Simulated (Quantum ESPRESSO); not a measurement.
## CuF2: which magnetic order is lowest

Does CuF2 prefer parallel or opposed moments, or none?

Calculated with Quantum ESPRESSO 7.5; PBE; plane waves with GBRV 1.5 PBE potentials, no spin-orbit coupling.

**1. The starting structure**

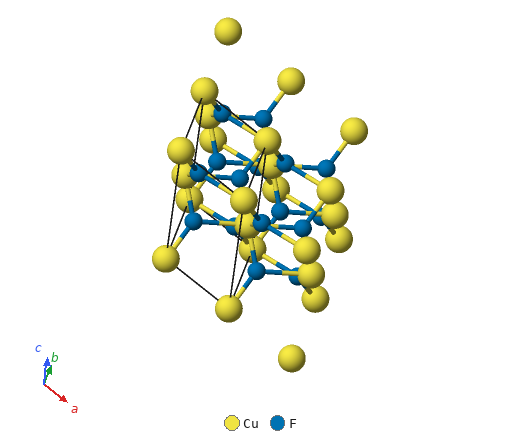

The starting structure, seen from a free direction (copper yellow, fluorine blue). 2×2×1 cells are drawn. Bonds to atoms that aren't drawn are left out. Some periodic images of atoms are drawn too.

The cell comes from the Crystallography Open Database.

**2. Run 1, typed as ferro ++**

The signs are those of the starting moments on the seeded atoms, the atoms that are given a moment.

ASE passes magmoms on as starting_magnetization. pw.x reads values of 1 or more as Bohr magnetons; where all are smaller, it reads them as fractions of the valence charge.

Contents of pw.py:

```python
from ase import Atoms
from ase.calculators.espresso import Espresso, EspressoProfile

atoms = Atoms(['Cu', 'Cu', 'F', 'F', 'F', 'F'],
    cell=[[3.32, 0.0, 0.0],
         [0.0, 4.54, 0.0],
         [-2.7868683, 0.0, 4.55893305]],
    scaled_positions=[[0.0, 0.0, 0.0],
         [0.0, 0.5, 0.5],
         [0.256, 0.3, 0.3],
         [0.744, 0.8, 0.2],
         [0.744, 0.7, 0.7],
         [0.256, 0.2, 0.8]],
    pbc=True,
    magmoms=[1.0, 1.0, 0.0, 0.0, 0.0, 0.0])
input_data = {
    'control': {'calculation': 'scf', 'prefix': 'pwscf', 'outdir': './tmp', 'disk_io': 'nowf'},
    'system': {'ecutwfc': 40.0, 'ecutrho': 280.0, 'nbnd': 45, 'occupations': 'smearing', 'smearing': 'fd', 'degauss': 0.00734986, 'nspin': 2},
    'electrons': {'conv_thr': 1.2e-08, 'electron_maxstep': 150, 'mixing_beta': 0.3},
}
atoms.calc = Espresso(
    profile=EspressoProfile(command='mpirun -n 4 pw.x -nk 4', pseudo_dir='pseudo'),
    pseudopotentials={'Cu': 'cu_pbe_v1.2.uspp.F.UPF', 'F': 'f_pbe_v1.4.uspp.F.UPF'},
    input_data=input_data,
    kpts=(8, 8, 8),
    koffset=(0, 0, 0))
atoms.get_potential_energy()
energy = atoms.calc.results['free_energy']
print(f'free energy: {energy:.6f} eV')
print('site moments (muB):', atoms.get_magnetic_moments().round(3))
```

Contents of espresso.pwi:

```
&CONTROL
   calculation      = 'scf'
   outdir           = './tmp'
   prefix           = 'pwscf'
   disk_io          = 'nowf'
   pseudo_dir       = 'pseudo'
/
&SYSTEM
   nbnd             = 45
   ecutwfc          = 40.0
   ecutrho          = 280.0
   occupations      = 'smearing'
   degauss          = 0.00734986
   smearing         = 'fd'
   nspin            = 2
   starting_magnetization(1) = 1.0
   starting_magnetization(2) = 0.0
   ntyp             = 2
   nat              = 6
   ibrav            = 0
/
&ELECTRONS
   electron_maxstep = 150
   conv_thr         = 1.2e-08
   mixing_beta      = 0.3
/
&IONS
/
&CELL
/
&FCP
/
&RISM
/
ATOMIC_SPECIES
Cu  63.546 cu_pbe_v1.2.uspp.F.UPF
F  18.998403163 f_pbe_v1.4.uspp.F.UPF

K_POINTS automatic
8 8 8  0 0 0

CELL_PARAMETERS angstrom
3.32000000000000 0.00000000000000 0.00000000000000
0.00000000000000 4.54000000000000 0.00000000000000
-2.78686830000000 0.00000000000000 4.55893305000000

ATOMIC_POSITIONS angstrom
Cu  0.0000000000 0.0000000000 0.0000000000  
Cu  -1.3934341500 2.2700000000 2.2794665250  
F  0.0138595100 1.3620000000 1.3676799150  
F  1.9127063400 3.6320000000 0.9117866100  
F  0.5192721900 3.1780000000 3.1912531350  
F  -1.3795746400 0.9080000000 3.6471464400
```

The run is started by

```
> OMP_NUM_THREADS=1 python3 pw.py > pw.log
```

Log:

```text
free energy: -13633.635969 eV
site moments (muB): [0.648 0.648 0.112 0.112 0.112 0.112]

--- espresso.pwo ---
Program PWSCF v.7.5 starts

Warning: card &CELL ignored
Warning: card &FCP ignored
Warning: card &RISM ignored

     Message from routine setup:
     using ibrav=0 with symmetry is DISCOURAGED, use correct ibrav instead

     K-points division:     npool     =       4
     Subspace diagonalization in iterative solution of the eigenvalue problem:

     G-vector sticks info
     --------------------
     sticks:   dense  smooth     PW     G-vecs:    dense   smooth      PW
     Sum        1201     691    225                36723    15901    2969

     Using Slab Decomposition

     bravais-lattice index     =            0
     lattice parameter (alat)  =       6.2739  a.u.
     unit-cell volume          =     463.7178 (a.u.)^3
     number of atoms/cell      =            6
     number of atomic types    =            2
     number of electrons       =        66.00
     number of Kohn-Sham states=           45
     kinetic-energy cutoff     =      40.0000  Ry
     charge density cutoff     =     280.0000  Ry
     scf convergence threshold =      1.2E-08
     mixing beta               =       0.3000
     number of iterations used =            8  plain     mixing
     Exchange-correlation=  SLA  PW   PBX  PBC
                           (   1   4   3   4   0   0   0)

     celldm(1)=   6.273891  celldm(2)=   0.000000  celldm(3)=   0.000000
     celldm(4)=   0.000000  celldm(5)=   0.000000  celldm(6)=   0.000000

     crystal axes: (cart. coord. in units of alat)
               a(1) = (   1.000000   0.000000   0.000000 )
               a(2) = (   0.000000   1.367470   0.000000 )
               a(3) = (  -0.839418   0.000000   1.373173 )

     reciprocal axes: (cart. coord. in units 2 pi/alat)
               b(1) = (  1.000000 -0.000000  0.611298 )
               b(2) = (  0.000000  0.731278 -0.000000 )
               b(3) = (  0.000000  0.000000  0.728241 )

     PseudoPot. # 1 for Cu read from file:
     cu_pbe_v1.2.uspp.F.UPF
     Pseudo is Ultrasoft + core correction, Zval = 19.0
     Generated by new atomic code, or converted to UPF format
     Using radial grid of  867 points,  6 beta functions with:
                l(1) =   0
                l(2) =   0
                l(3) =   1
                l(4) =   1
                l(5) =   2
                l(6) =   2
     Q(r) pseudized with  8 coefficients,  rinner =    1.150   1.150   1.150
                                                       1.150   1.150

     PseudoPot. # 2 for F  read from file:
     f_pbe_v1.4.uspp.F.UPF
     Pseudo is Ultrasoft, Zval =  7.0
     Generated by new atomic code, or converted to UPF format
     Using radial grid of  799 points,  4 beta functions with:
                l(1) =   0
                l(2) =   0
                l(3) =   1
                l(4) =   1
     Q(r) pseudized with  8 coefficients,  rinner =    0.950   0.950   0.950

     atomic species   valence    mass     pseudopotential
     Cu               19.00    63.54600     Cu( 1.00)
     F                 7.00    18.99840     F ( 1.00)

     Starting magnetic structure
     atomic species   magnetization
     Cu              0.053
     F               0.000

      4 Sym. Ops., with inversion, found ( 2 have fractional translation)

   Cartesian axes

     site n.     atom                  positions (alat units)
         1        Cu     tau(   1) = (   0.0000000   0.0000000   0.0000000  )
         2        Cu     tau(   2) = (  -0.4197091   0.6837349   0.6865863  )
         3        F      tau(   3) = (   0.0041746   0.4102410   0.4119518  )
         4        F      tau(   4) = (   0.5761164   1.0939759   0.2746345  )
         5        F      tau(   5) = (   0.1564073   0.9572289   0.9612208  )
         6        F      tau(   6) = (  -0.4155345   0.2734940   1.0985381  )

     number of k points=   170  Fermi-Dirac smearing, width (Ry)=  0.0073

     Number of k-points >= 100: set verbosity='high' to print them.

     Dense  grid:    36723 G-vectors     FFT dimensions: (  36,  48,  54)

     Smooth grid:    15901 G-vectors     FFT dimensions: (  25,  36,  48)

     Generating pointlists ...
     new r_m :   0.2369 (alat units)  1.4865 (a.u.) for type    1
     new r_m :   0.2369 (alat units)  1.4865 (a.u.) for type    2

     Initial potential from superposition of free atoms

     starting charge      64.0000, renormalised to      66.0000
     Starting wfcs are   42 randomized atomic wfcs +    3 random wfcs

     Self-consistent Calculation

     iteration #  1     ecut=    40.00 Ry     beta= 0.30
     Davidson diagonalization with overlap
     ethr =  1.00E-02,  avg # of iterations =  5.6

     total energy              =   -1001.87723307 Ry
     estimated scf accuracy    <       0.78916994 Ry

     total magnetization       =     1.55 Bohr mag/cell
     absolute magnetization    =     1.60 Bohr mag/cell

     iteration #  2     ecut=    40.00 Ry     beta= 0.30
     Davidson diagonalization with overlap
     ethr =  1.20E-03,  avg # of iterations =  2.0

     total energy              =   -1002.03940550 Ry
     estimated scf accuracy    <       0.10622271 Ry

     total magnetization       =     1.27 Bohr mag/cell
     absolute magnetization    =     1.31 Bohr mag/cell

     iteration #  3     ecut=    40.00 Ry     beta= 0.30
     Davidson diagonalization with overlap
     ethr =  1.61E-04,  avg # of iterations =  1.4

     total energy              =   -1002.05109185 Ry
     estimated scf accuracy    <       0.02370160 Ry

     total magnetization       =     1.44 Bohr mag/cell
     absolute magnetization    =     1.47 Bohr mag/cell

     [... further iterations left out ...]

     iteration # 10     ecut=    40.00 Ry     beta= 0.30
     Davidson diagonalization with overlap
     ethr =  9.14E-09,  avg # of iterations =  2.3

     total energy              =   -1002.05384778 Ry
     estimated scf accuracy    <       0.00000495 Ry

     total magnetization       =     1.75 Bohr mag/cell
     absolute magnetization    =     1.82 Bohr mag/cell

     iteration # 11     ecut=    40.00 Ry     beta= 0.30
     Davidson diagonalization with overlap
     ethr =  7.50E-09,  avg # of iterations =  1.8

     total energy              =   -1002.05384874 Ry
     estimated scf accuracy    <       0.00000017 Ry

     total magnetization       =     1.75 Bohr mag/cell
     absolute magnetization    =     1.83 Bohr mag/cell

     iteration # 12     ecut=    40.00 Ry     beta= 0.30
     Davidson diagonalization with overlap
     ethr =  2.51E-10,  avg # of iterations =  2.0

     total energy              =   -1002.05384885 Ry
     estimated scf accuracy    <       0.00000006 Ry

     total magnetization       =     1.75 Bohr mag/cell
     absolute magnetization    =     1.83 Bohr mag/cell

     iteration # 13     ecut=    40.00 Ry     beta= 0.30
     Davidson diagonalization with overlap
     ethr =  9.03E-11,  avg # of iterations =  1.5

     Magnetic moment per site  (integrated on atomic sphere of radius R)
     atom   1 (R=0.237)  charge= 16.2821  magn=  0.6485
     atom   2 (R=0.237)  charge= 16.2821  magn=  0.6485
     atom   3 (R=0.237)  charge=  6.3202  magn=  0.1115
     atom   4 (R=0.237)  charge=  6.3202  magn=  0.1115
     atom   5 (R=0.237)  charge=  6.3202  magn=  0.1115
     atom   6 (R=0.237)  charge=  6.3202  magn=  0.1115

     End of self-consistent calculation

     Number of k-points >= 100: set verbosity='high' to print the bands.

     the Fermi energy is     6.1468 ev

!    total energy              =   -1002.05384895 Ry
     estimated scf accuracy    <          4.3E-09 Ry
     smearing contrib. (-TS)   =      -0.00527638 Ry
     internal energy E=F+TS    =   -1002.04857257 Ry

     The total energy is F=E-TS. E is the sum of the following terms:
     one-electron contribution =    -791.89426687 Ry
     hartree contribution      =     426.40884234 Ry
     xc contribution           =    -114.95476775 Ry
     ewald contribution        =    -521.60838029 Ry

     total magnetization       =     1.75 Bohr mag/cell
     absolute magnetization    =     1.83 Bohr mag/cell

     convergence has been achieved in  13 iterations

=------------------------------------------------------------------------------=
   JOB DONE.
=------------------------------------------------------------------------------=
```

The job ended after 2.2 min (4 MPI ranks of Arm Neoverse V2, shared host; peak memory 0.92 GiB; 8.9 min of CPU time).

Spin moment in the atom's sphere by atom:

```
atom  spin moment in the atom's sphere (μB)
 Cu1                                  0.648
 Cu2                                  0.648
  F3                                  0.112
  F4                                  0.112
  F5                                  0.112
  F6                                  0.112
```

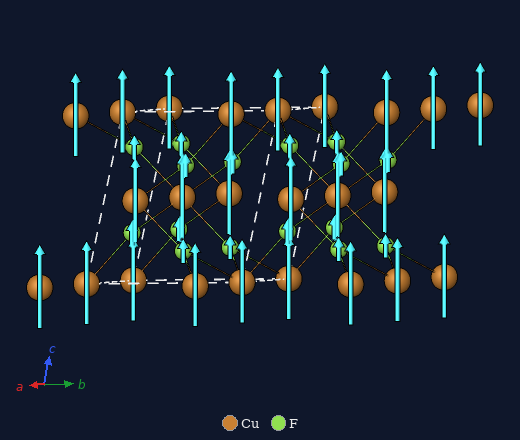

Spin moment in the atom's sphere as arrows, the longest 0.648 μB. Up and down stand for the sign. Arrows give size and sign along the axis of quantisation, drawn up and down the page. Each arrow also spans its atom, so small moments look longer than they are. Bonds to atoms that aren't drawn are left out. 2×2×1 cells are drawn. Some periodic images of atoms are drawn too.

Read from the output:

```yaml
smearing_term_ts: 0.07179 eV
magnetization: 1.752 μB
absolute_magnetization: 1.828 μB
final_state: ferromagnetic
```

**3. Run 2, typed as antiferro +−**

Changes to pw.py since step 2:

```diff
@@ -14,6 +14,6 @@
     pbc=True,
-    magmoms=[1.0, 1.0, 0.0, 0.0, 0.0, 0.0])
+    magmoms=[1.0, -1.0, 0.0, 0.0, 0.0, 0.0])
 input_data = {
     'control': {'calculation': 'scf', 'prefix': 'pwscf', 'outdir': './tmp', 'disk_io': 'nowf'},
-    'system': {'ecutwfc': 40.0, 'ecutrho': 280.0, 'nbnd': 45, 'occupations': 'smearing', 'smearing': 'fd', 'degauss': 0.00734986, 'nspin': 2},
+    'system': {'ecutwfc': 40.0, 'ecutrho': 280.0, 'nbnd': 44, 'occupations': 'smearing', 'smearing': 'fd', 'degauss': 0.00734986, 'nspin': 2},
     'electrons': {'conv_thr': 1.2e-08, 'electron_maxstep': 150, 'mixing_beta': 0.3},
```

The run is started by

```
> OMP_NUM_THREADS=1 python3 pw.py > pw.log
```

Log:

```text
[banner, memory and clock lines left out]
free energy: -13633.684391 eV
site moments (muB): [ 0.588 -0.587 -0.001  0.001 -0.001  0.001]

--- espresso.pwo ---
Program PWSCF v.7.5 starts

Warning: card &CELL ignored
Warning: card &FCP ignored
Warning: card &RISM ignored

     Message from routine setup:
     using ibrav=0 with symmetry is DISCOURAGED, use correct ibrav instead

     bravais-lattice index     =            0
     lattice parameter (alat)  =       6.2739  a.u.
     unit-cell volume          =     463.7178 (a.u.)^3
     number of atoms/cell      =            6
     number of atomic types    =            3
     number of electrons       =        66.00
     number of Kohn-Sham states=           44
     kinetic-energy cutoff     =      40.0000  Ry
     charge density cutoff     =     280.0000  Ry
     scf convergence threshold =      1.2E-08
     mixing beta               =       0.3000
     number of iterations used =            8  plain     mixing
     Exchange-correlation=  SLA  PW   PBX  PBC
                           (   1   4   3   4   0   0   0)

     celldm(1)=   6.273891  celldm(2)=   0.000000  celldm(3)=   0.000000
     celldm(4)=   0.000000  celldm(5)=   0.000000  celldm(6)=   0.000000

     crystal axes: (cart. coord. in units of alat)
               a(1) = (   1.000000   0.000000   0.000000 )
               a(2) = (   0.000000   1.367470   0.000000 )
               a(3) = (  -0.839418   0.000000   1.373173 )

     reciprocal axes: (cart. coord. in units 2 pi/alat)
               b(1) = (  1.000000 -0.000000  0.611298 )
               b(2) = (  0.000000  0.731278 -0.000000 )
               b(3) = (  0.000000  0.000000  0.728241 )

     PseudoPot. # 1 for Cu read from file:
     cu_pbe_v1.2.uspp.F.UPF
     Pseudo is Ultrasoft + core correction, Zval = 19.0

     PseudoPot. # 2 for Cu read from file:
     cu_pbe_v1.2.uspp.F.UPF
     Pseudo is Ultrasoft + core correction, Zval = 19.0

     PseudoPot. # 3 for F  read from file:
     f_pbe_v1.4.uspp.F.UPF
     Pseudo is Ultrasoft, Zval =  7.0

     atomic species   valence    mass     pseudopotential
     Cu               19.00    63.54600     Cu( 1.00)
     Cu1              19.00    63.54600     Cu( 1.00)
     F                 7.00    18.99840     F ( 1.00)

     Starting magnetic structure
     atomic species   magnetization
     Cu              0.053
     Cu1            -0.053
     F               0.000

      2 Sym. Ops., with inversion, found

   Cartesian axes

     site n.     atom                  positions (alat units)
         1        Cu     tau(   1) = (   0.0000000   0.0000000   0.0000000  )
         2        Cu1    tau(   2) = (  -0.4197091   0.6837349   0.6865863  )
         3        F      tau(   3) = (   0.0041746   0.4102410   0.4119518  )
         4        F      tau(   4) = (   0.5761164   1.0939759   0.2746345  )
         5        F      tau(   5) = (   0.1564073   0.9572289   0.9612208  )
         6        F      tau(   6) = (  -0.4155345   0.2734940   1.0985381  )

     number of k points=   260  Fermi-Dirac smearing, width (Ry)=  0.0073

     Number of k-points >= 100: set verbosity='high' to print them.

     Dense  grid:    36723 G-vectors     FFT dimensions: (  36,  45,  54)

     Smooth grid:    15901 G-vectors     FFT dimensions: (  25,  36,  45)

     Generating pointlists ...
     new r_m :   0.2369 (alat units)  1.4865 (a.u.) for type    1
     new r_m :   0.2369 (alat units)  1.4865 (a.u.) for type    2
     new r_m :   0.2369 (alat units)  1.4865 (a.u.) for type    3

     Initial potential from superposition of free atoms

     starting charge      64.0000, renormalised to      66.0000
     Starting wfcs are   42 randomized atomic wfcs +    2 random wfcs

     Self-consistent Calculation

     iteration #  1     ecut=    40.00 Ry     beta= 0.30
     Davidson diagonalization with overlap
     ethr =  1.00E-02,  avg # of iterations =  5.6

     total energy              =   -1001.89260653 Ry
     estimated scf accuracy    <       0.77057920 Ry

     total magnetization       =    -0.00 Bohr mag/cell
     absolute magnetization    =     1.56 Bohr mag/cell

     iteration #  2     ecut=    40.00 Ry     beta= 0.30
     Davidson diagonalization with overlap
     ethr =  1.17E-03,  avg # of iterations =  2.0

     total energy              =   -1002.04479636 Ry
     estimated scf accuracy    <       0.09394826 Ry

     total magnetization       =    -0.00 Bohr mag/cell
     absolute magnetization    =     1.26 Bohr mag/cell

     [... further iterations left out ...]

     iteration # 12     ecut=    40.00 Ry     beta= 0.30
     Davidson diagonalization with overlap
     ethr =  1.52E-09,  avg # of iterations =  1.3

     total energy              =   -1002.05740780 Ry
     estimated scf accuracy    <       0.00000015 Ry

     total magnetization       =    -0.00 Bohr mag/cell
     absolute magnetization    =     1.52 Bohr mag/cell

     iteration # 13     ecut=    40.00 Ry     beta= 0.30
     Davidson diagonalization with overlap
     ethr =  2.23E-10,  avg # of iterations =  2.1

     Magnetic moment per site  (integrated on atomic sphere of radius R)
     atom   1 (R=0.237)  charge= 16.2827  magn=  0.5875
     atom   2 (R=0.237)  charge= 16.2835  magn= -0.5874
     atom   3 (R=0.237)  charge=  6.3204  magn= -0.0012
     atom   4 (R=0.237)  charge=  6.3199  magn=  0.0012
     atom   5 (R=0.237)  charge=  6.3204  magn= -0.0012
     atom   6 (R=0.237)  charge=  6.3199  magn=  0.0012

     End of self-consistent calculation

     Number of k-points >= 100: set verbosity='high' to print the bands.

     the Fermi energy is     6.1886 ev

!    total energy              =   -1002.05740790 Ry
     estimated scf accuracy    <          1.5E-09 Ry
     smearing contrib. (-TS)   =      -0.00342695 Ry
     internal energy E=F+TS    =   -1002.05398095 Ry

     The total energy is F=E-TS. E is the sum of the following terms:
     one-electron contribution =    -791.89592039 Ry
     hartree contribution      =     426.40240659 Ry
     xc contribution           =    -114.95208685 Ry
     ewald contribution        =    -521.60838029 Ry

     total magnetization       =    -0.00 Bohr mag/cell
     absolute magnetization    =     1.52 Bohr mag/cell

     convergence has been achieved in  13 iterations
```

Wall time 3.2 min (4 MPI ranks); peak memory 1.2 GiB; 13 min of CPU time.

(Continued in part 2 of 2.)

[Logs and program files are shortened in this print: banners, set-up blocks, solver, clock and traceback lines can be left out without a mark of their own.]

[Logs are printed without paths, hosts, clocks, repeated set-up lines and the standing remarks that a program may print on its own settings, such as how far it seeks lower states.]

[Hosts, paths, dates, database ids (printed as entryN), source tags and the programs' standing remarks are cut or masked in the printed files.]

[Where a cell is said to come from a database of computed structures, the database is the Materials Project.]
